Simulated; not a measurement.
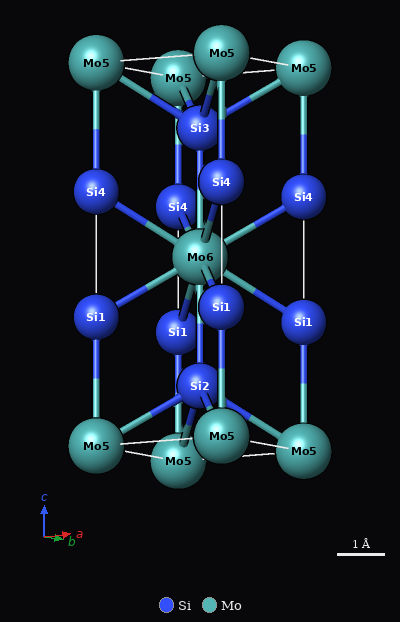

Fig. 1: The structure as given in the input (ball-and-stick view of the cell of the calculation, seen at an oblique angle; atoms are numbered from 1 in the order of the input).

# Single-point calculation of MoSi$_{2}$

MoSi$_{2}$ (I4/mmm, 6 atoms in the cell), computed with DFT, PBE, plane waves, PAW, no spin polarisation.

The structure derives from an entry of the Crystallography Open Database. Figures and captions count atoms from 1; the log counts them from 0 in places.

The input
```yaml
crystal:
  lattice:
    - [3.1926108887, 0.0, 0.0]
    - [0.0, 3.1926108887, 0.0]
    - [0.0, 0.0, 8.2273058818]
  atoms:
    - { symbol: Si, position: [0.0, 0.0, 0.3363792612] }
    - { symbol: Si, position: [0.5, 0.5, 0.1636207388] }
    - { symbol: Si, position: [0.5, 0.5, 0.8363792612] }
    - { symbol: Si, position: [0.0, 0.0, 0.6636207388] }
    - { symbol: Mo, position: [0.0, 0.0, 0.0] }
    - { symbol: Mo, position: [0.5, 0.5, 0.5] }
basis:
  ecutwfc: 420
kpoints:
  mp_grid: { grid: [12, 12, 6] }
hamiltonian:
  xc: pbe
scf:
  occupations: { method: gaussian, width: 0.1 }
  mixing: { preconditioner: local_kerker }
output:
  forces: true
  eigenvalues: true
  stress: true
```

Hardware: 1 thread of Arm Neoverse V1, 24 GiB of memory available, shared host.

Command:
```bash
dft run input.yaml --threads 1 --pin off --max-ram 2560MiB --backend cpu --events-out ev --progress --plain --runs-dir out
```

The program's output
```
Engine: dft, aarch64-unknown-linux-gnu
Pseudopotentials: kind: paw
Pseudopotential: Si, paw, valence charge 4, recommended cutoff 420 eV (normal), Si.paw
Pseudopotential: Mo, paw, valence charge 14, recommended cutoff 420 eV (normal), Mo.paw
Functional definition: PBE
  parameter kappa = 0.804
  parameter beta = 0.06672455060314922
  exchange = pbe_x(kappa = kappa, mu = beta*pi^2/3)
  correlation = pbe_c(beta = beta)
Crystal: 6 atoms, lattice volume = 83.859 Å³
Basis set: ecut = 420 eV, 1659 PW (Γ), exchange–correlation on 48×48×120 points (8 copies of the dense FFT grid, shifted against one another)
Bands: 28, of which v1, the nominal top of the filled ones, is band 22 counted from 1 (21 counted from 0)
Symmetry: 32 space group operations
Space group: I4/mmm (ITA 139), of the structure as read, at distance tolerance 4.4e-5 Å
k-points: 112 of 864
Non-local potential: Si, projectors of the file, l = 0: 2, l = 1: 2, l = 2: 2
Non-local potential: Mo, projectors of the file, l = 0: 3, l = 1: 2, l = 2: 2, l = 3: 1
PAW form: soft (Blöchl's): semilocal exchange-correlation on the pseudo side does not see the compensation charge
PAW one-centre angular grid: Si, 110 points (default); XC on 64 Gauss nodes
PAW one-centre angular grid: Mo, 590 points (default); XC on 64 Gauss nodes
Initial density: superposition of atomic densities (neutral atoms: chi_scale 0, normalization atom), corrected by the library's trained network
Initial wavefunctions: pseudopotential atomic-orbital guess
Functional: x = pbe(κ = 0.804, μ = 0.2195149727645171), c = pbe(β = 0.06672455060314922)
SCF iter   1: F=—  HF=-12458.047407 eV  |F-HF|=—  |Δ(HF+E_count)|=         —  Δρ=4.34e-3  dr2=1.66e-2  ethr=1.77e-3  ⟨swp⟩=6.2  Hψ=14107  notcnv=0
SCF iter   2: F=—  HF=-12458.045641 eV  |F-HF|=—  |Δ(HF+E_count)|=   1.77e-3  Δρ=2.08e-3  dr2=2.55e-3  ethr=3.76e-5  ⟨swp⟩=2.0  Hψ=4680  notcnv=0
SCF iter   3: F=—  HF=-12458.045463 eV  |F-HF|=—  |Δ(HF+E_count)|=   1.78e-4  Δρ=6.20e-4  dr2=2.58e-4  ethr=5.79e-6  ⟨swp⟩=2.9  Hψ=5497  notcnv=0
SCF iter   4: F=—  HF=-12458.045458 eV  |F-HF|=—  |Δ(HF+E_count)|=   4.79e-6  Δρ=1.18e-4  dr2=5.90e-6  ethr=5.85e-7  ⟨swp⟩=2.0  Hψ=4147  notcnv=0
SCF iter   5: F=—  HF=-12458.045481 eV  |F-HF|=—  |Δ(HF+E_count)|=   2.30e-5  Δρ=1.60e-5  dr2=2.68e-7  ethr=1.34e-8  ⟨swp⟩=2.2  Hψ=4647  notcnv=0
SCF iter   6: F=-12458.045481 eV  HF=-12458.045481 eV  |F-HF|=9.17e-10  |Δ(HF+E_count)|=   2.74e-8  Δρ=2.46e-6  dr2=3.27e-9  ethr=2.27e-10  ⟨swp⟩=7.8  Hψ=13169  notcnv=0
SCF 1 converged in 6 iterations: F = -12458.045481 eV  dr2 = 3.27e-9
  greatest PAW one-centre occupation: 0.998 electrons in one spin orbital (limit 2), on the Mo atom at site 5 (counted from 0), in its partial waves of l = 0
SCF converged after 6 iterations
Free energy (F): -12458.045481 eV
Harris-Foulkes:  -12458.045481 eV  (|F-HF|=9.17e-10)
Internal energy: -12458.041128 eV  (E = F + TS)
E sigma→0 (E₀):  -12458.043305 eV
Entropy (-TS):   -0.004353 eV (-0.725 meV/atom)
Fermi energy:    15.363009 eV
--- Per-component energies (eV) ---
  E_band       = -121.919701
  E_kinetic    = 1055.015196
  E_local      = -2380.548643  (includes V_loc(G=0)·N_el)
  E_nonlocal   = 384.456974
  E_hartree    = 885.091986
  E_xc         = -594.059179
  E_vxc        = -653.791971  (∫ρ·V_xc dr)
  E_paw        = -8452.948029  (= ΣΔE_a)
  E_vpaw       = -297.233391  (= ΣTr[D̂ρ^β])
  E_aug_tail   = 0.000102  (compensation charges beyond the density's cutoff)
  E_ewald      = -3355.049534
  E_smearing   = -0.004353  (= −TS)
  E_closure    = 0.000000  (closes the sum)
  Σ components = -12458.045481   (vs F -12458.045481, Δ=0.00e0)
--- Forces (eV/Å), atoms counted from 1 ---
  atom   1  Si     0.00000000     0.00000000     0.00007945
  atom   2  Si    -0.00000000     0.00000000    -0.00007945
  atom   3  Si     0.00000000     0.00000000     0.00007945
  atom   4  Si    -0.00000000     0.00000000    -0.00007945
  atom   5  Mo     0.00000000    -0.00000000    -0.00000000
  atom   6  Mo     0.00000000    -0.00000000    -0.00000000
  max |Σ_I F_I| component: 2.60e-18 eV/Å
--- Stress (GPa, compression-positive) ---
        0.002064       0.000000       0.000000
        0.000000       0.002064       0.000000
        0.000000       0.000000     -16.794623
  P = ⅓ Tr σ = -5.5968 GPa (-55.968 kbar)
--- Band table (eV; the first three rows and the last of 112) ---
  k-point 0: bands = ["-45.5224", "-45.5221", "-19.6897", "-19.6747", "-19.5565", "-19.5565", "-19.5556", "-19.5556", "2.1142", "3.7353", "5.3113", "8.9841", "11.1399", "11.9263", "12.2830", "12.9762", "12.9762", "13.2169", "14.6511", "14.6511", "15.1254", "15.1254", "15.8038", "15.8918", "18.5099", "18.6632", "18.8022", "18.9183"]
  k-point 1: bands = ["-45.5224", "-45.5221", "-19.6887", "-19.6757", "-19.5564", "-19.5564", "-19.5556", "-19.5556", "2.1794", "3.5058", "5.6188", "8.6132", "11.5042", "11.9477", "12.2562", "13.0312", "13.0312", "13.2094", "14.2834", "14.2834", "15.5697", "15.5697", "15.8096", "15.8857", "17.8168", "18.1993", "18.4799", "18.4799"]
  k-point 2: bands = ["-45.5223", "-45.5222", "-19.6860", "-19.6785", "-19.5563", "-19.5563", "-19.5558", "-19.5558", "2.3717", "3.0805", "6.2761", "7.8682", "12.0077", "12.1853", "12.1940", "13.1211", "13.1952", "13.1952", "13.8332", "13.8332", "15.8254", "15.8694", "16.2468", "16.2468", "17.2266", "17.3955", "17.7454", "17.7454"]
  k-point 111: bands = ["-45.4859", "-45.4859", "-19.7723", "-19.7723", "-19.7723", "-19.7723", "-19.6229", "-19.6229", "6.5484", "6.5484", "9.2674", "9.2674", "9.2674", "9.2674", "9.3517", "9.3517", "12.4803", "12.4803", "13.0711", "13.0711", "13.0711", "13.0711", "15.2289", "15.2289", "17.6251", "17.6251", "18.8886", "18.8886"]
```

Results in brief

- outcome: converged
- space group (tolerance 0.01 Å): I4/mmm (139)
- electrons treated: 44
- free energy: −12458.0455 eV
- Fermi energy: 15.363 eV
- gap on the k-point mesh: none (metallic)
- pressure: −5.60 GPa
- largest force (length of the vector): under 0.001 eV/Å
- wall time: 15 s
- peak memory: 0.46 GiB

Settings chosen away from the usual ones: scf.mixing.preconditioner set to local_kerker.
